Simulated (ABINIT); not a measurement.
# SnSe2 (P-3m1): one start, several treatments of the self-energy

Aim: compare treatments of exchange, screening and correlation for the gap of SnSe2 (P-3m1).

Main program and level: ABINIT 10.8.3; PBE and many-body steps on it, plane waves.

**Experimental background.**

- Gap 1.21 ± 0.04 eV: quasiparticle gap from STS band edges on large flat area; scanning tunneling spectroscopy, log dI/dV edge fit; 77.6 K; bulk crystal (n-type SnSe2 region of partially converted crystal) (“Lateral heterostructures formed by thermally converting n-type SnSe2 to p-type SnSe”, 2018, arxiv:1804.01202).

- Gap 1 eV: indirect gap from optical absorption (approximate); optical absorption; bulk crystal (quoted in “Lateral heterostructures formed by thermally converting n-type SnSe2 to p-type SnSe”, 2018, arxiv:1804.01202).

- Gap 1.207 eV: direct band-edge excitonic transition; piezoreflectance; 300 K; bulk crystal (CVT-grown single crystal) (“Temperature Dependent Excitonic Transition Energy and Enhanced Electron-Phonon Coupling in Layered Ternary SnS2-xSex Semiconductors with Fully Tunable Stoichiometry”, 2021, pmc:8069899).

### 1. The starting structure

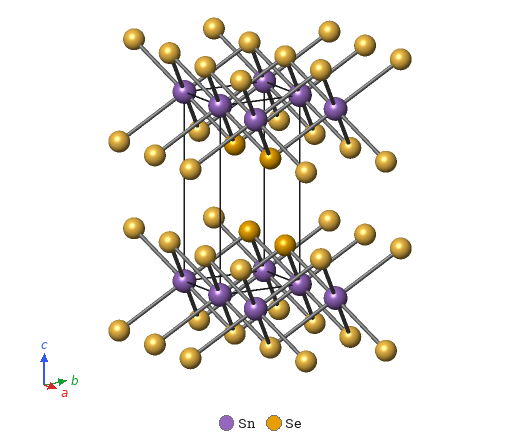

Start, viewed slightly off an axis; tin purple, selenium orange. 2×1×1 cells are drawn. Some periodic images of atoms are drawn too.

Structure file:

```cif
data_structure
_symmetry_space_group_name_H-M 'P-3m1'
_symmetry_Int_Tables_number 164
_cell_length_a 3.8110
_cell_length_b 3.8110
_cell_length_c 6.1360
_cell_angle_alpha 90.000
_cell_angle_beta 90.000
_cell_angle_gamma 120.000
_cell_volume 77.18
loop_
_atom_site_label
_atom_site_type_symbol
_atom_site_symmetry_multiplicity
_atom_site_Wyckoff_symbol
_atom_site_fract_x
_atom_site_fract_y
_atom_site_fract_z
_atom_site_occupancy
Sn1 Sn 1 a 0.00000 0.00000 0.00000 1
Se1 Se 2 d 0.33333 0.66667 0.24900 1
```

The cell and positions come from the Crystallography Open Database and are kept as given unless a step says otherwise.

### 2. Empty states on the mesh, 3×3×2 mesh, 277 bands

This step: ABINIT 10.8.3; DFT, PBE, plane waves, norm-conserving pseudopotentials.

The sums over transitions need many empty states on a uniform mesh; this step solves for them.

run.abi reads:

```
acell 3*1.0 Angstrom
rprim 
  3.810999999987 0.000000000003 0.000000000000
  -1.905499999996 3.300422813810 0.000000000000
  0.000000000000 0.000000000000 6.136000000000
ntypat 2
znucl 50 34
natom 3
typat 1 2 2
xred 
  0.000000000000 0.000000000000 0.000000000000
  0.333333333333 0.666666666667 0.249000000000
  0.666666666667 0.333333333333 0.751000000000
pp_dirpath "pseudos"
pseudos "Sn.upf, Se.upf"
ecut 39
ngkpt 3 3 2
nshiftk 1
shiftk 0 0 0
kptopt 1
chksymbreak 0
iscf -2
irdden 1
istwfk *1
nband 277
nbdbuf 24
tolwfr 1e-09
nstep 60
prtvol 0
indata_prefix "in"
outdata_prefix "out"
tmpdata_prefix "tmp"
```

Run with:

```sh
$ OMP_NUM_THREADS=1 mpirun -n 8 abinit run.abi > log
```

Numbers of over 12 decimals in the logs are rounded to 6 here.

What it wrote:

```text
.Version 10.8.3 of ABINIT. v10.8.2 released Aug 2026.

 Symmetries : space group P-3 m 1 (#164); Bravais hP (primitive hexag.)
[... echo of the input left out ...]
== DATASET  1 ==================================================================
-   mpi_nproc: 8, omp_nthreads: 1 (-1 if OMP is not activated)
-    --> not optimal distribution: autoparal keyword recommended in input file <--

--- !DatasetInfo
iteration_state: {dtset: 1, }
dimensions: {natom: 3, nkpt: 6, mband: 277, nsppol: 1, nspinor: 1, nspden: 1, mpw: 6092, }
cutoff_energies: {ecut:  39.0, pawecutdg:  -1.0, }
[...]
4.18277    4.18277    4.22628    4.26300    4.27701    4.28140    4.30973    4.30973
   4.32485    4.32485    4.36554    4.37648    4.37648    4.42288    4.44127    4.44134
   4.48386    4.48522    4.52905    4.53555    4.53749
 prteigrs : prtvol=0 or 1, do not print more k-points.

== END DATASET(S) ==============================================================
================================================================================

 -outvars: echo values of variables after computation  --------
            nband         277
             nkpt           6
          spgroup         164
 [... the other variables as echoed above ...]

 Calculation completed.
```

The job ended after 2.6 min (8 MPI ranks of Intel Xeon Platinum 8259CL at 2.50GHz (Skylake/Cascade Lake), shared host; peak memory 0.91 GiB).

Numbers from this step:

| Item | Value |
| --- | --- |
| gap | 1.063 eV |
| k of the valence top | 0, 0, 0 |
| k of the conduction bottom | 0, 0, 0 |
| least direct gap | 1.063 eV |
| k points computed | 6 |
| lowest point of the top converged band, above the valence top | 109.4654 eV |

On this mesh the gap is 1.063 eV.

The density comes from a self-consistent run that is not shown.

### 3. Screening, 3×3×2 mesh, 253 bands, screening to 190.5 eV

The RPA dielectric matrix is built and inverted for each q.

This step: RPA screening on PBE, plane waves, norm-conserving pseudopotentials.

Changes to run.abi since step 2:

```diff
@@ -21,10 +21,11 @@
 chksymbreak 0
-iscf -2
-irdden 1
 istwfk *1
-nband 277
-nbdbuf 24
-tolwfr 1e-09
-nstep 60
-prtvol 0
+occopt 1
+irdwfk 1
+optdriver 3
+nband 253
+ecuteps 7
+inclvkb 2
+awtr 1
+symchi 1
 indata_prefix "in"
```

What it wrote:

```text
.Version 10.8.3 of ABINIT. v10.8.2 released Aug 2026.

 Symmetries : space group P-3 m 1 (#164); Bravais hP (primitive hexag.)
[... echo of the input left out ...]
== DATASET  1 ==================================================================
-   mpi_nproc: 8, omp_nthreads: 1 (-1 if OMP is not activated)

--- !DatasetInfo
iteration_state: {dtset: 1, }
dimensions: {natom: 3, nkpt: 6, mband: 253, nsppol: 1, nspinor: 1, nspden: 1, mpw: 6092, }
cutoff_energies: {ecut:  39.0, pawecutdg:  -1.0, }
electrons: {nelect:   4.60000000E+01, charge:   0.00000000E+00, occopt:   1.00000000E+00, tsmear:   1.00000000E-02, }

 SCREENING: Calculation of the susceptibility and dielectric matrices

 Based on a program developped by R.W. Godby, V. Olevano, G. Onida, and L. Reining.
 Incorporated in ABINIT by V. Olevano, G.-M. Rignanese, and M. Torrent.
.Using double precision arithmetic ; gwpc =  8

[... cell and pseudopotentials left out ...]
--------------------------------------------------------------------------------

 ==== K-mesh for the wavefunctions ====
 Number of points in the irreducible wedge :     6
[... list of points left out ...]
 Together with 12 symmetry operations and time-reversal symmetry
 yields    18 points in the full Brillouin Zone.

 ==== Q-mesh for the screening function ====
 Number of points in the irreducible wedge :     6
[... list of points left out ...]
 Together with 12 symmetry operations and time-reversal symmetry
 yields    18 points in the full Brillouin Zone.

 setmesh: FFT mesh size selected  =    25x   25x   48
          total number of points  =        30000

 vcoul_init : cutoff-mode = AUXILIARY_FUNCTION
 q-points for optical limit:   1
     1)      0.000010    0.000020    0.000030

- screening: taking advantage of time-reversal symmetry
- Maximum band index for partially occupied states nbvw = 23
- Remaining bands to be divided among processors   nbcw = 230
- Number of bands treated by each node ~28

 Number of electrons calculated from density =   46.0000; Expected =   46.0000
 average of density, n =  0.088322
 r_s =    1.3930
 omega_plasma =   28.6675 [eV]

 calculating chi0 at frequencies [eV] :
  1    0.000000E+00    0.000000E+00
  2    0.000000E+00    2.866746E+01

--------------------------------------------------------------------------------
  q-point number  1        q = ( 0.000000, 0.000000, 0.000000) [r.l.u.]
--------------------------------------------------------------------------------
[... chi0 elements left out ...]
 For q-point:  0.000010 0.000020 0.000030
  dielectric constant =  20.2267
  dielectric constant without local fields =  23.0342

  Average fulfillment of the sum rule on Im[epsilon] for q-point    1 :     90.72  [%]
[... wings left out ...]
  q-point number  2        q = ( 0.333333, 0.000000, 0.000000) [r.l.u.]
--------------------------------------------------------------------------------
[... chi0 elements left out ...]
  Average fulfillment of the sum rule on Im[epsilon] for q-point    2 :     97.86  [%]

 [... 4 further q-points ...]
```

Run time: 75 s. Hardware: 8 MPI ranks; peak memory 2.2 GiB; 9.9 min of CPU time.

This step gave:

```
ε∞ with local fields, on this mesh, along the program's q direction : 20.23
the same without local fields                                       : 23.03
plasma frequency                                                    : 28.67 eV
plane waves in the screening matrix                                 : 463
```

Local fields lower ε∞ by 12 %. On a Γ-centred mesh this coarse the value itself is usually too large, while a short band sum pulls it down.

### 4. G0W0, Godby-Needs plasmon pole

The self-energy is evaluated for the states that the input lists, and the levels follow from it, in one-shot runs by the linearised quasiparticle equation.

This step: G0W0 on PBE, plane waves, norm-conserving pseudopotentials.

Changes to run.abi since step 3:

```diff
@@ -24,8 +24,15 @@
 irdwfk 1
-optdriver 3
+optdriver 4
 nband 253
+gwcalctyp 0
+ecutsigx 39
+symsigma 1
+nkptgw 1
+kptgw 
+  0.0000000000 0.0000000000 0.0000000000
+bdgw 
+  21 25
 ecuteps 7
-inclvkb 2
-awtr 1
-symchi 1
+irdscr 1
+ppmodel 1
 indata_prefix "in"
```

What it wrote:

```text
.Version 10.8.3 of ABINIT. v10.8.2 released Aug 2026.

 Symmetries : space group P-3 m 1 (#164); Bravais hP (primitive hexag.)
[... echo of the input left out ...]
== DATASET  1 ==================================================================
-   mpi_nproc: 8, omp_nthreads: 1 (-1 if OMP is not activated)

--- !DatasetInfo
iteration_state: {dtset: 1, }
dimensions: {natom: 3, nkpt: 6, mband: 253, nsppol: 1, nspinor: 1, nspden: 1, mpw: 6092, }
cutoff_energies: {ecut:  39.0, pawecutdg:  -1.0, }
electrons: {nelect:   4.60000000E+01, charge:   0.00000000E+00, occopt:   1.00000000E+00, tsmear:   1.00000000E-02, }

 SIGMA: Calculation of the GW corrections

 Based on a program developped by R.W. Godby, V. Olevano, G. Onida, and L. Reining.
 Incorporated in ABINIT by V. Olevano, G.-M. Rignanese, and M. Torrent.
.Using double precision arithmetic ; gwpc =  8

[... cell and pseudopotentials left out ...]
--------------------------------------------------------------------------------

 ==== K-mesh for the wavefunctions ====
 Number of points in the irreducible wedge :     6
[... list of points left out ...]
 Together with 12 symmetry operations and time-reversal symmetry
 yields    18 points in the full Brillouin Zone.

 ==== Q-mesh for screening function ====
 Number of points in the irreducible wedge :     6
[... list of points left out ...]
 Together with 12 symmetry operations and time-reversal symmetry
 yields    18 points in the full Brillouin Zone.

 vcoul_init : cutoff-mode = AUXILIARY_FUNCTION
 q-points for optical limit:   1
     1)      0.000010    0.000020    0.000030
 setmesh: FFT mesh size selected  =    36x   36x   72
          total number of points  =        93312

 Number of electrons calculated from density =   46.0000; Expected =   46.0000
 average of density, n =  0.088322
 r_s =    1.3930
 omega_plasma =   28.6675 [eV]

 === KS Band Gaps ===
  >>>> For spin  1
   Minimum direct gap =   1.0626 [eV], located at k-point      :   0.0000  0.0000  0.0000
   Fundamental gap    =   1.0626 [eV], Top of valence bands at :   0.0000  0.0000  0.0000
                                       Bottom of conduction at :   0.0000  0.0000  0.0000
 SIGMA fundamental parameters:
 PLASMON POLE MODEL  1
 number of plane-waves for SigmaX                 5979
 number of plane-waves for SigmaC and W            463
 number of plane-waves for wavefunctions          5979
 number of bands                                   253
 number of independent spin polarizations            1
 number of spinorial components                      1
 number of k-points in IBZ                           6
 number of q-points in IBZ                           6
 number of symmetry operations                      12
 number of k-points in BZ                           18
 number of q-points in BZ                           18
 number of frequencies for dSigma/dE                 9
 frequency step for dSigma/dE [eV]                0.25
 number of omega for Sigma on real axis              0
 max omega for Sigma on real axis  [eV]           0.00
 zcut for avoiding poles [eV]                     0.10

 EPSILON^-1 parameters (SCR file):
 dimension of the eps^-1 matrix on file            463
 dimension of the eps^-1 matrix used               463
 number of plane-waves for wavefunctions          5979
 number of bands                                   253
 number of q-points in IBZ                           6
 number of frequencies                               2
 number of real frequencies                          1
 number of imag frequencies                          1

 matrix elements of self-energy operator (all in [eV])

 Perturbative Calculation

--- !SelfEnergy_ee
iteration_state: {dtset: 1, }
kpoint     : [   0.000,    0.000,    0.000, ]
spin       : 1
KS_gap     :    1.063
QP_gap     :    1.881
Delta_QP_KS:    0.818
data: !SigmaeeData |
     Band     E0 <VxcDFT>   SigX SigC(E0)      Z dSigC/dE  Sig(E)    E-E0       E
       21   3.393 -13.952 -17.164   1.989   0.784  -0.275 -14.911  -0.959   2.434
       22   3.393 -13.952 -17.164   1.989   0.784  -0.275 -14.911  -0.959   2.434
       23   3.798 -14.046 -17.403   1.910   0.787  -0.271 -15.185  -1.138   2.660
       24   4.861 -13.167 -10.116  -3.450   0.803  -0.245 -13.487  -0.320   4.541
       25   6.747 -11.004  -7.092  -4.135   0.809  -0.237 -11.184  -0.181   6.566

== END DATASET(S) ==============================================================
================================================================================

 -outvars: echo values of variables after computation  --------
           etotal      0.0000000000E+00
            nband         253
             nkpt           6
          spgroup         164
 [... the other variables as echoed above ...]

 Calculation completed.
```

It took 16 s on 8 MPI ranks; peak memory 2.2 GiB.

This step gave:

```
G0W0 gap on the points computed              : 1.881 eV
starting gap on the mesh                     : 1.063 eV
k of the valence top                         : 0, 0, 0
k of the conduction bottom                   : 0, 0, 0
Z at the valence top                         : 0.787
Z at the conduction bottom                   : 0.803
least direct G0W0 gap on the computed points : 1.881 eV
```

The gap on the mesh goes from 1.06 eV to 1.88 eV, a correction of +0.82 eV.

### 5. G0W0, Hybertsen-Louie plasmon pole

Changes to run.abi since step 4:

```diff
@@ -36,3 +36,3 @@
 irdscr 1
-ppmodel 1
+ppmodel 2
 indata_prefix "in"
```

What it wrote:

```text
.Version 10.8.3 of ABINIT. v10.8.2 released Aug 2026.

 Symmetries : space group P-3 m 1 (#164); Bravais hP (primitive hexag.)
[... echo of the input left out ...]
== DATASET  1 ==================================================================
-   mpi_nproc: 8, omp_nthreads: 1 (-1 if OMP is not activated)

--- !DatasetInfo
iteration_state: {dtset: 1, }
dimensions: {natom: 3, nkpt: 6, mband: 253, nsppol: 1, nspinor: 1, nspden: 1, mpw: 6092, }
cutoff_energies: {ecut:  39.0, pawecutdg:  -1.0, }
electrons: {nelect:   4.60000000E+01, charge:   0.00000000E+00, occopt:   1.00000000E+00, tsmear:   1.00000000E-02, }

 SIGMA: Calculation of the GW corrections

 Based on a program developped by R.W. Godby, V. Olevano, G. Onida, and L. Reining.
 Incorporated in ABINIT by V. Olevano, G.-M. Rignanese, and M. Torrent.
.Using double precision arithmetic ; gwpc =  8

[... cell and pseudopotentials left out ...]
--------------------------------------------------------------------------------

 ==== K-mesh for the wavefunctions ====
 Number of points in the irreducible wedge :     6
[... list of points left out ...]
 Together with 12 symmetry operations and time-reversal symmetry
 yields    18 points in the full Brillouin Zone.

 ==== Q-mesh for screening function ====
 Number of points in the irreducible wedge :     6
[... list of points left out ...]
 Together with 12 symmetry operations and time-reversal symmetry
 yields    18 points in the full Brillouin Zone.

 vcoul_init : cutoff-mode = AUXILIARY_FUNCTION
 q-points for optical limit:   1
     1)      0.000010    0.000020    0.000030
 setmesh: FFT mesh size selected  =    36x   36x   72
          total number of points  =        93312

 Number of electrons calculated from density =   46.0000; Expected =   46.0000
[...]
number of q-points in IBZ                           6
 number of symmetry operations                      12
 number of k-points in BZ                           18
 number of q-points in BZ                           18
 number of frequencies for dSigma/dE                 9
 frequency step for dSigma/dE [eV]                0.25
 number of omega for Sigma on real axis              0
 max omega for Sigma on real axis  [eV]           0.00
 zcut for avoiding poles [eV]                     0.10

 EPSILON^-1 parameters (SCR file):
 dimension of the eps^-1 matrix on file            463
 dimension of the eps^-1 matrix used               463
 number of plane-waves for wavefunctions          5979
 number of bands                                   253
 number of q-points in IBZ                           6
 number of frequencies                               2
 number of real frequencies                          1
 number of imag frequencies                          1

 matrix elements of self-energy operator (all in [eV])

 Perturbative Calculation

--- !SelfEnergy_ee
iteration_state: {dtset: 1, }
kpoint     : [   0.000,    0.000,    0.000, ]
spin       : 1
KS_gap     :    1.063
QP_gap     :    1.922
Delta_QP_KS:    0.859
data: !SigmaeeData |
     Band     E0 <VxcDFT>   SigX SigC(E0)      Z dSigC/dE  Sig(E)    E-E0       E
       21   3.393 -13.952 -17.164   1.567   0.846  -0.182 -15.344  -1.393   2.000
       22   3.393 -13.952 -17.164   1.567   0.846  -0.182 -15.344  -1.393   2.000
       23   3.798 -14.046 -17.403   1.471   0.847  -0.181 -15.643  -1.597   2.202
       24   4.861 -13.167 -10.116  -3.914   0.854  -0.171 -13.904  -0.737   4.124
       25   6.747 -11.004  -7.092  -4.561   0.858  -0.166 -11.560  -0.556   6.191

== END DATASET(S) ==============================================================
================================================================================

 -outvars: echo values of variables after computation  --------
           etotal      0.0000000000E+00
            nband         253
             nkpt           6
          spgroup         164
 [... the other variables as echoed above ...]

 Calculation completed.
```

Run time: 16 s. Hardware: 8 MPI ranks; peak memory 2 GiB; 2.1 min of CPU time.

Numbers from this step:

- G0W0 gap on the points computed: 1.922 eV
- starting gap on the mesh: 1.063 eV
- k of the valence top: 0, 0, 0
- k of the conduction bottom: 0, 0, 0
- Z at the valence top: 0.847
- Z at the conduction bottom: 0.854
- least direct G0W0 gap on the computed points: 1.922 eV

Against G0W0 in ABINIT (3×3×2 mesh, 253 bands, screening to 190.5 eV, Godby-Needs plasmon pole), the gap moves by +0.041 eV.

### 6. G0W0, von der Linden-Horsch plasmon pole

Changes to run.abi since step 5:

```diff
@@ -36,3 +36,3 @@
 irdscr 1
-ppmodel 2
+ppmodel 3
 indata_prefix "in"
```

What it wrote:

```text
.Version 10.8.3 of ABINIT. v10.8.2 released Aug 2026.

 Symmetries : space group P-3 m 1 (#164); Bravais hP (primitive hexag.)
[... echo of the input left out ...]
== DATASET  1 ==================================================================
-   mpi_nproc: 8, omp_nthreads: 1 (-1 if OMP is not activated)

--- !DatasetInfo
iteration_state: {dtset: 1, }
dimensions: {natom: 3, nkpt: 6, mband: 253, nsppol: 1, nspinor: 1, nspden: 1, mpw: 6092, }
cutoff_energies: {ecut:  39.0, pawecutdg:  -1.0, }
[...]
23   3.798 -14.046 -17.403   1.384   0.845  -0.183 -15.713  -1.667   2.131
       24   4.861 -13.167 -10.116  -4.005   0.859  -0.164 -13.987  -0.820   4.041
       25   6.747 -11.004  -7.092  -4.681   0.868  -0.152 -11.671  -0.667   6.080

== END DATASET(S) ==============================================================
================================================================================

 -outvars: echo values of variables after computation  --------
           etotal      0.0000000000E+00
            nband         253
             nkpt           6
          spgroup         164
 [... the other variables as echoed above ...]

 Calculation completed.
```

Run time: 19 s. Hardware: 8 MPI ranks; peak memory 1.7 GiB; 2.5 min of CPU time.

Numbers from this step:

```yaml
g0w0_gap_on_the_points_computed: 1.910 eV
starting_gap_on_the_mesh: 1.063 eV
k_of_the_valence_top: 0, 0, 0
k_of_the_conduction_bottom: 0, 0, 0
least_direct_g0w0_gap_on_the_computed_points: 1.910 eV
```

Against G0W0 in ABINIT (3×3×2 mesh, 253 bands, screening to 190.5 eV, Godby-Needs plasmon pole), the gap moves by +0.029 eV.

[end of part 1 of 2]

[Paths, hosts, dates, memory and timing lines, banners, echoed tables and standing remarks are left out of the program output.]

[Logs are printed without paths, hosts, clocks, repeated set-up lines and the standing remarks that a program may print on its own settings, such as how far it seeks lower states.]

[Runs of the session that timed out or met a known fault of the program may be left out.]

[Hosts, paths, dates, database ids (printed as entryN), source tags and the programs' standing remarks are cut or masked in the printed files.]

[G0W0 gaps are taken among the corrected bands and points alone; a level outside them can change the order at an edge.]

[Where the unnamed code stands beside ABINIT at settings called matched, ABINIT's density can come from a denser mesh and the files from another edition; pairs whose starting gaps differed by over 0.03 eV were left out, so agreement reads better than it is.]
